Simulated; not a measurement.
**Single-point calculation of Co2Pd**

System: Co2Pd (Cm, 3 atoms in the cell).
Method: DFT PBE, scalar-relativistic, plane waves, PAW, spin-polarised.

The structure derives from a Materials Project entry. Figures and captions count atoms from 1; the log counts them from 0 in places.

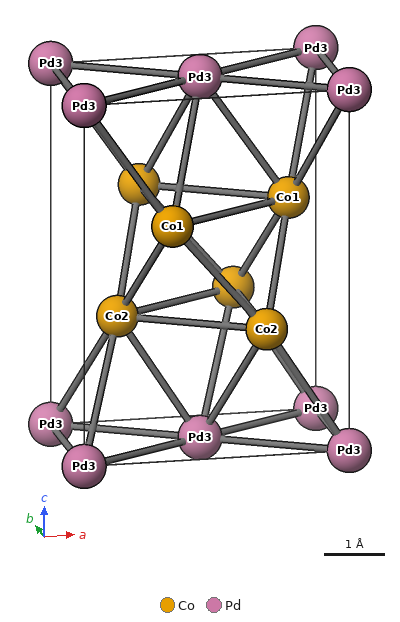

Fig. 1: The structure (ball-and-stick view of the cell 2 times as large as that of the calculation, set on its symmetry axes, seen slightly off an axis; atoms are numbered from 1 in the order of the input). An atom can appear more than once, as a periodic image.

**Input file**
```yaml
crystal:
  lattice:
    - [2.6379305253, 0.0, 0.0]
    - [-1.3189652627, 2.2845148484, 0.0]
    - [0.0, 0.0, 6.319344]
  atoms:
    - { symbol: Co, position: [0.33333333, 0.66666667, 0.650222], spin: 1.86 }
    - { symbol: Co, position: [0.688553155, 0.3771063, 0.349778], spin: 1.86 }
    - { symbol: Pd, position: [0.0, 0.0, 0.0], spin: 0.28 }
magnetization:
  spin_polarized: true
basis:
  ecutwfc: 500
  fft_grid_basis: typed
kpoints:
  mp_grid: { grid: [15, 15, 6] }
hamiltonian:
  xc: pbe
  pseudopotentials: { kind: paw }
scf:
  occupations: { method: gaussian, width: 0.05 }
output:
  forces: true
  stress: true
  eigenvalues: true
  bader: true
  write_density: true
  volumetric_format: npy
  populations: true
```

Command:
```bash
dft run input.yaml --threads 2 --pin off --max-ram 4096MiB --backend cpu --events-out ev --progress --plain --runs-dir out
```

**Output**
```
Engine: dft, aarch64-unknown-linux-gnu
Pseudopotentials: kind: paw
Pseudopotential: Co, paw, valence charge 17, recommended cutoff 420 eV (normal), Co.paw
Pseudopotential: Pd, paw, valence charge 18, recommended cutoff 420 eV (normal), Pd.paw
Functional definition: PBE
  parameter kappa = 0.804
  parameter beta = 0.06672455060314922
  exchange = pbe_x(kappa = kappa, mu = beta*pi^2/3)
  correlation = pbe_c(beta = beta)
Crystal: 3 atoms, lattice volume = 38.083 Å³
Basis set: ecut = 500 eV, 959 PW (Γ), exchange–correlation on 40×40×96 points (8 copies of the dense FFT grid, shifted against one another)
Bands: 34, of which v1, the nominal top of the filled ones, is band 26 counted from 1 (25 counted from 0)
Symmetry: 2 space group operations
Space group: Cm (ITA 8), of the structure as read, at distance tolerance 3.4e-5 Å
Magnetic group: BNS 8.32 (UNI 39), of the structure as read, at distance tolerance 3.4e-5 Å
k-points: 368 of 1350 (time reversal used)
Non-local potential: Co, projectors of the file, l = 0: 3, l = 1: 2, l = 2: 3, l = 3: 1
Non-local potential: Pd, projectors of the file, l = 0: 2, l = 1: 2, l = 2: 2, l = 3: 1
PAW form: soft (Blöchl's): semilocal exchange-correlation on the pseudo side does not see the compensation charge
PAW one-centre angular grid: Co, 590 points (default); XC on 64 Gauss nodes
PAW one-centre angular grid: Pd, 590 points (default); XC on 64 Gauss nodes
Initial density: superposition of atomic densities (chi_scale 0.1, normalization cell)
Starting moments: Σ|m| = 4 μB on 3 of 3 sites
Initial wavefunctions: pseudopotential atomic-orbital guess
Functional: x = pbe(κ = 0.804, μ = 0.2195149727645171), c = pbe(β = 0.06672455060314922)
SCF iter   1: F=—  HF=-17226.493200 eV  |F-HF|=—  |Δ(HF+E_count)|=         —  Δρ=1.70e-1 (↑1.42e-1 ↓1.70e-1)  dr2=8.98e1  dr2_m=1.06e0  M=2.439 μB ∫|m|=2.560 μB  β_m=0.30  ethr=3.10e-3  ⟨swp⟩=5.8  Hψ=89657  notcnv=0
Mixer restart at iter 1: flushing history
preconditioner: auto → Kerker (q_TF=auto, 2.874 Å⁻¹)  [metal: Δε(μ)=0.001 eV  Ē_g=8.205 eV  σ=0.050 eV  W_gap=0.01  n_scr=10 (ndim 8)  ℏωp=31.8 eV  f_vac=0.000  D(μ)=5.44/eV (n_scr^D=82)]
spin=Collinear: Kerker preconditioning applied to the charge; magnetization (m = ρ↑ − ρ↓) channel mixes plain (no charge-response kernel on spin).
SCF iter   2: F=—  HF=-17225.473590 eV  |F-HF|=—  |Δ(HF+E_count)|=    1.02e0  Δρ=6.10e-2 (↑3.54e-2 ↓6.10e-2)  dr2=8.74e0  dr2_m=2.33e-1  M=3.579 μB ∫|m|=3.747 μB  β_m=0.33  ethr=3.10e-3  ⟨swp⟩=3.0  Hψ=55749  notcnv=0  defer=1870
SCF iter   3: F=—  HF=-17225.002465 eV  |F-HF|=—  |Δ(HF+E_count)|=   4.71e-1  Δρ=3.26e-2 (↑3.21e-2 ↓3.26e-2)  dr2=3.19e0  dr2_m=2.20e-1  M=3.692 μB ∫|m|=3.906 μB  β_m=0.44  ethr=3.10e-3  ⟨swp⟩=2.7  Hψ=40520  notcnv=0  defer=1856
SCF iter   4: F=—  HF=-17225.023400 eV  |F-HF|=—  |Δ(HF+E_count)|=   2.09e-2  Δρ=2.07e-2 (↑1.37e-2 ↓2.07e-2)  dr2=4.87e-1  dr2_m=4.93e-2  M=3.754 μB ∫|m|=4.052 μB  β_m=0.51  ethr=3.10e-3  ⟨swp⟩=2.1  Hψ=32031  notcnv=0  defer=1859
SCF iter   5: F=—  HF=-17224.910858 eV  |F-HF|=—  |Δ(HF+E_count)|=   1.13e-1  Δρ=4.33e-3 (↑3.97e-3 ↓4.33e-3)  dr2=7.06e-2  dr2_m=1.17e-3  M=3.760 μB ∫|m|=4.115 μB  β_m=0.61  ethr=9.37e-4  ⟨swp⟩=2.6  Hψ=42050  notcnv=0  defer=1898
SCF iter   6: F=—  HF=-17224.906993 eV  |F-HF|=—  |Δ(HF+E_count)|=         —  Δρ=5.13e-3 (↑3.20e-3 ↓5.13e-3)  dr2=1.71e-2  dr2_m=5.97e-4  M=3.808 μB ∫|m|=4.181 μB  β_m=0.61  ethr=1.36e-4  ⟨swp⟩=2.2  Hψ=32103  notcnv=0  defer=1903
Mixer restart at iter 6: flushing history
SCF iter   7: F=—  HF=-17224.918709 eV  |F-HF|=—  |Δ(HF+E_count)|=   1.17e-2  Δρ=2.03e-3 (↑1.62e-3 ↓2.03e-3)  dr2=2.25e-3  dr2_m=5.91e-4  M=3.820 μB ∫|m|=4.191 μB  β_m=0.73  ethr=3.29e-5  ⟨swp⟩=2.0  Hψ=37989  notcnv=0  defer=1900
SCF iter   8: F=—  HF=-17224.919820 eV  |F-HF|=—  |Δ(HF+E_count)|=   1.11e-3  Δρ=2.93e-3 (↑1.55e-3 ↓2.93e-3)  dr2=6.62e-3  dr2_m=1.94e-4  M=3.832 μB ∫|m|=4.201 μB  β_m=0.69  ethr=4.34e-6  ⟨swp⟩=2.0  Hψ=48049  notcnv=0  defer=1925
SCF iter   9: F=—  HF=-17224.918596 eV  |F-HF|=—  |Δ(HF+E_count)|=   1.22e-3  Δρ=1.35e-3 (↑9.36e-4 ↓1.35e-3)  dr2=8.50e-4  dr2_m=2.61e-5  M=3.835 μB ∫|m|=4.203 μB  β_m=0.79  ethr=4.34e-6  ⟨swp⟩=2.0  Hψ=48144  notcnv=0  defer=1900
SCF iter  10: F=—  HF=-17224.919321 eV  |F-HF|=—  |Δ(HF+E_count)|=   7.25e-4  Δρ=3.51e-4 (↑2.74e-4 ↓3.51e-4)  dr2=6.34e-5  dr2_m=1.44e-6  M=3.830 μB ∫|m|=4.199 μB  β_m=0.89  ethr=1.63e-6  ⟨swp⟩=2.1  Hψ=45596  notcnv=0  defer=1895
SCF iter  11: F=—  HF=-17224.919373 eV  |F-HF|=—  |Δ(HF+E_count)|=   5.14e-5  Δρ=1.20e-4 (↑8.68e-5 ↓1.20e-4)  dr2=1.84e-5  dr2_m=1.63e-7  M=3.830 μB ∫|m|=4.198 μB  β_m=0.92  ethr=1.22e-7  ⟨swp⟩=2.0  Hψ=44337  notcnv=0  defer=1897
SCF iter  12: F=—  HF=-17224.919373 eV  |F-HF|=—  |Δ(HF+E_count)|=   5.92e-7  Δρ=1.28e-4 (↑8.37e-5 ↓1.28e-4)  dr2=1.36e-5  dr2_m=2.21e-7  M=3.830 μB ∫|m|=4.198 μB  β_m=0.72  ethr=3.54e-8  ⟨swp⟩=2.0  Hψ=33321  notcnv=0  defer=1897
SCF iter  13: F=—  HF=-17224.919372 eV  |F-HF|=—  |Δ(HF+E_count)|=   1.81e-6  Δρ=2.98e-5 (↑2.13e-5 ↓2.98e-5)  dr2=5.31e-7  dr2_m=1.30e-8  M=3.830 μB ∫|m|=4.199 μB  β_m=0.72  ethr=2.62e-8  ⟨swp⟩=2.0  Hψ=31111  notcnv=0  defer=1897
SCF iter  14: F=—  HF=-17224.919372 eV  |F-HF|=—  |Δ(HF+E_count)|=   2.74e-7  Δρ=1.07e-5 (↑9.06e-6 ↓1.07e-5)  dr2=7.88e-8  dr2_m=3.17e-9  M=3.830 μB ∫|m|=4.199 μB  β_m=0.86  ethr=1.02e-9  ⟨swp⟩=2.1  Hψ=35040  notcnv=0  defer=1897
SCF iter  15: F=-17224.919372 eV  HF=-17224.919372 eV  |F-HF|=1.51e-8  |Δ(HF+E_count)|=   7.63e-8  Δρ=4.91e-6 (↑2.41e-6 ↓4.91e-6)  dr2=1.72e-8  dr2_m=1.20e-9  M=3.830 μB ∫|m|=4.199 μB  ethr=1.52e-10  ⟨swp⟩=8.3  Hψ=106595  notcnv=0
SCF 1 converged in 15 iterations: F = -17224.919372 eV  dr2 = 1.72e-8
  greatest PAW one-centre occupation: 1.002 electrons in one spin orbital (limit 2), on the Co atom at site 1 (counted from 0), in its partial waves of l = 1
```

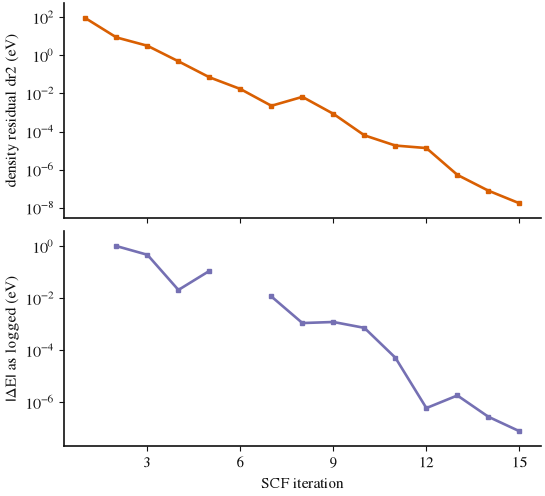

Fig. 2: Convergence of the self-consistent field: density residual dr2 and size of the energy change against the SCF iteration. The residual comes down, with one marked jump up, by a factor of about 3, at step 8.

```
SCF converged after 15 iterations
Magnetization: 3.8299 μB (27.9150 up, 24.0850 down)
Absolute magnetization: 4.1993 μB (∫|ρ↑−ρ↓|, with the PAW one-centre terms)
Spin contamination: 0.0897 ħ² per cell (⟨S²⟩ above its minimum at these occupations)
Per-site moments (μB) at R_I (Å): [(1.855977480928543, 0.9918866165865158), (1.855913631699829, 0.9918866165865158), (0.27644119602667766, 1.084387238835072)]
Free energy (F): -17224.919372 eV
Harris-Foulkes:  -17224.919372 eV  (|F-HF|=1.51e-8)
Internal energy: -17224.916080 eV  (E = F + TS)
E sigma→0 (E₀):  -17224.917726 eV
Entropy (-TS):   -0.003292 eV (-1.097 meV/atom)
Fermi energy:    18.411908 eV
--- Per-component energies (eV) ---
  E_band       = -667.939236
  E_kinetic    = 1417.061280
  E_local      = -7701.580557  (includes V_loc(G=0)·N_el)
  E_nonlocal   = 1128.137233
  E_hartree    = 3208.604687
  E_xc         = -485.391513
  E_vxc        = -620.240554  (∫ρ·V_xc dr)
  E_paw        = -6781.770204  (= ΣΔE_a)
  E_vpaw       = -1308.515832  (= ΣTr[D̂ρ^β])
  E_aug_tail   = 0.000175  (compensation charges beyond the density's cutoff)
  E_ewald      = -8009.977182
  E_smearing   = -0.003292  (= −TS)
  E_closure    = 0.000000  (closes the sum)
  Σ components = -17224.919372   (vs F -17224.919372, Δ=0.00e0)
--- Forces (eV/Å), atoms counted from 1 ---
  atom   1  Co    -0.00000000     0.16618095     0.03681814
  atom   2  Co     0.00000000    -0.25776214    -0.02163879
  atom   3  Pd    -0.00000000     0.09158191    -0.01515481
  max |Σ_I F_I| component: 2.46e-5 eV/Å
--- Stress (GPa, compression-positive) ---
       -1.355555       0.000000      -0.000000
        0.000000      -1.571652       0.360525
       -0.000000       0.360525      -0.565187
  P = ⅓ Tr σ = -1.1641 GPa (-11.641 kbar)
--- Band table (eV; the first three rows and the last of 736) ---
  k-point 0 ↑: bands = ["-77.7577", "-77.7216", "-66.3120", "-41.0830", "-40.9496", "-40.9438", "-40.9278", "-40.9027", "-40.8918", "-32.0357", "-31.7822", "-31.7703", "10.0838", "12.4531", "13.2629", "15.0838", "15.1087", "15.3766", "15.6155", "15.6780", "15.6902", "15.7070", "15.9535", "16.4269", "16.6054", "16.7147", "17.1011", "17.2306", "17.3182", "17.3220", "28.9714", "29.3545", "36.1143", "38.8264"]
  k-point 1 ↑: bands = ["-77.7577", "-77.7216", "-66.3120", "-41.0832", "-40.9496", "-40.9437", "-40.9277", "-40.9027", "-40.8916", "-32.0357", "-31.7822", "-31.7703", "10.2011", "12.2917", "13.1319", "15.0759", "15.0888", "15.1373", "15.6188", "15.6387", "15.7457", "15.7537", "15.9293", "16.5801", "16.6995", "16.9283", "17.0577", "17.1221", "17.4651", "17.4894", "27.0560", "31.4105", "36.0901", "38.4973"]
  k-point 2 ↑: bands = ["-77.7577", "-77.7216", "-66.3120", "-41.0836", "-40.9496", "-40.9437", "-40.9276", "-40.9027", "-40.8914", "-32.0358", "-31.7822", "-31.7703", "10.5388", "11.7848", "12.9810", "14.9264", "15.0964", "15.1042", "15.6437", "15.6635", "15.7617", "15.7993", "15.9191", "16.5283", "16.6600", "16.7536", "16.9052", "17.6151", "17.6396", "18.1707", "25.3657", "33.5386", "36.0441", "38.2906"]
  k-point 367 ↓: bands = ["-75.4952", "-75.4831", "-66.0084", "-38.9047", "-38.8876", "-38.8215", "-38.7674", "-38.7560", "-38.7409", "-31.9283", "-31.7258", "-31.7038", "13.6767", "13.9796", "14.3693", "15.2029", "15.3169", "15.8512", "16.2991", "16.3902", "17.1604", "17.7193", "18.1106", "18.2360", "18.8008", "19.1276", "19.3258", "20.0976", "21.3734", "23.8589", "26.3411", "28.0109", "29.4710", "31.1402"]
--- Löwdin populations: 3 sites ---
  site symbol       q [e]    m [muB]
     0     Co     16.8721     1.8543
     1     Co     16.8720     1.8543
     2     Pd     17.3420     0.2876
  spilling = 0.017575 (of n_electrons = 52.000000)
--- Bader charges: 3 sites ---
  site symbol  charge [e]  shift [e]    m [muB]
     0     Co      0.1233     0.0000     1.7982
     1     Co      0.1233     0.0001     1.7983
     2     Pd     -0.2466     0.0001     0.2335
  estimated error of the sums over rays = 2.6e-4 e
```

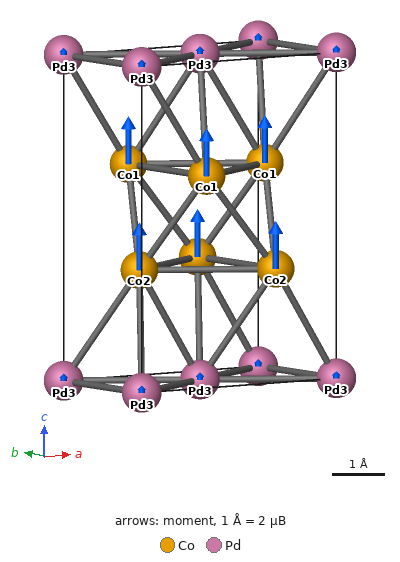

Fig. 3: Magnetic moments of the sites as blue arrows (ball-and-stick view of the cell 2 times as large as that of the calculation, set on its symmetry axes, seen at an oblique angle; atoms are numbered from 1 in the order of the input); small moments hardly show. The run is collinear, so the axis drawn is arbitrary. Site moments: Co1, Co2 (1.86 μB); Pd3 (0.28 μB). They are counted near the atoms and needn't add up to the moment of the cell.

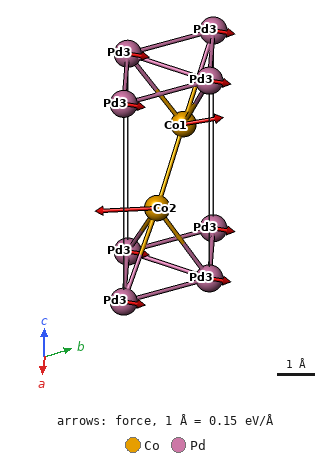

Fig. 4: Forces on the atoms as red arrows (ball-and-stick view of the cell of the calculation, seen at an oblique angle; atoms are numbered from 1 in the order of the input). The largest act on Co2 (0.26 eV/Å); Co1 (0.17 eV/Å); Pd3 (0.09 eV/Å). The geometry is not a stationary point of this energy.

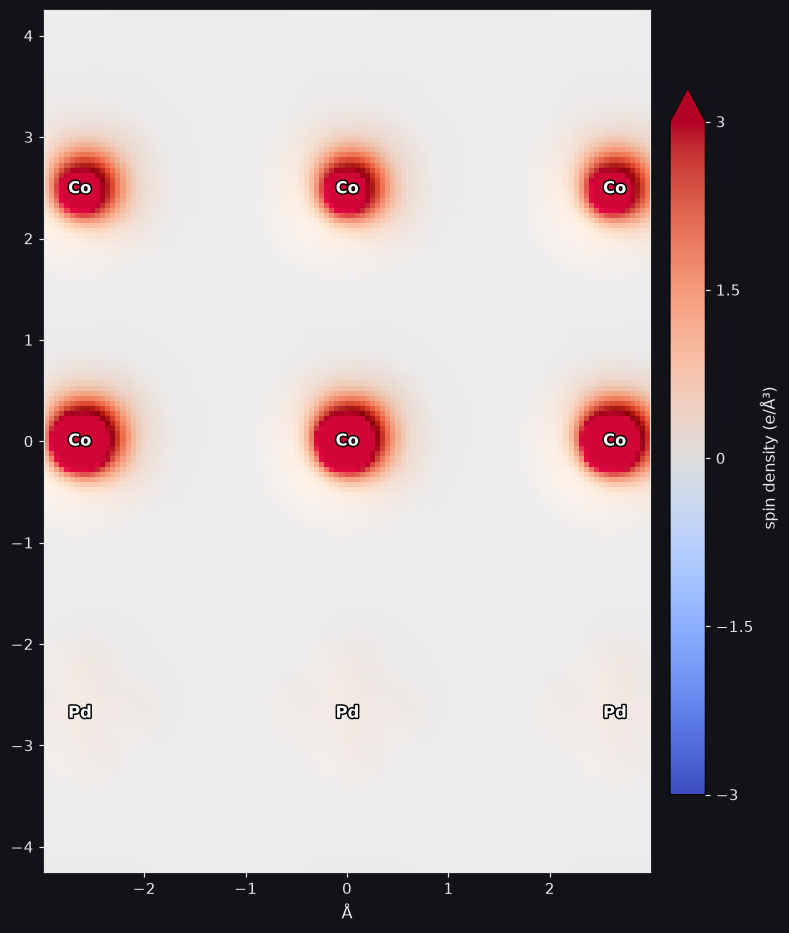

Fig. 5: Spin density on the (101) plane of the conventional cell. The cell of the calculation (3 atoms) carries 3.8 μB net. The fields are those of the smooth PAW valence density.

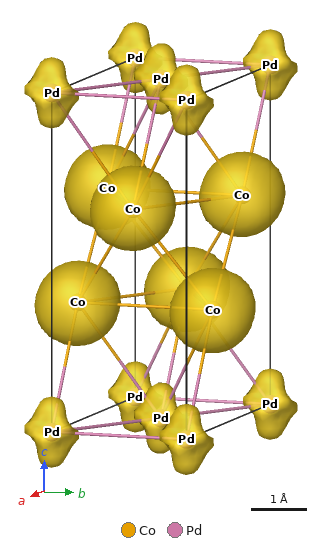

Fig. 6: Isosurfaces of the spin density at +0.15 (yellow) and −0.15 e/Å³ (cyan), seen slightly off an axis. Sticks mark near contacts. The outline is the cell set on symmetry axes. The cell of the calculation (3 atoms) carries 3.8 μB net. Only one sign reaches the isovalue.

**Summary**

- outcome: converged
- space group (tolerance 0.01 Å): Cm (8)
- electrons treated: 52
- free energy: −17224.9194 eV
- Fermi energy: 18.412 eV
- gap on the k-point mesh: none (metallic)
- net moment of the cell: 3.83 μB
- integrated absolute moment: 4.20 μB
- pressure: −1.16 GPa
- largest force (length of the vector): 0.259 eV/Å
- hardware: 2 threads of Arm Neoverse N1, 98 GiB of memory available, shared host
- wall time: 3.6 min (CPU time 7 min)
- peak memory: 1.1 GiB
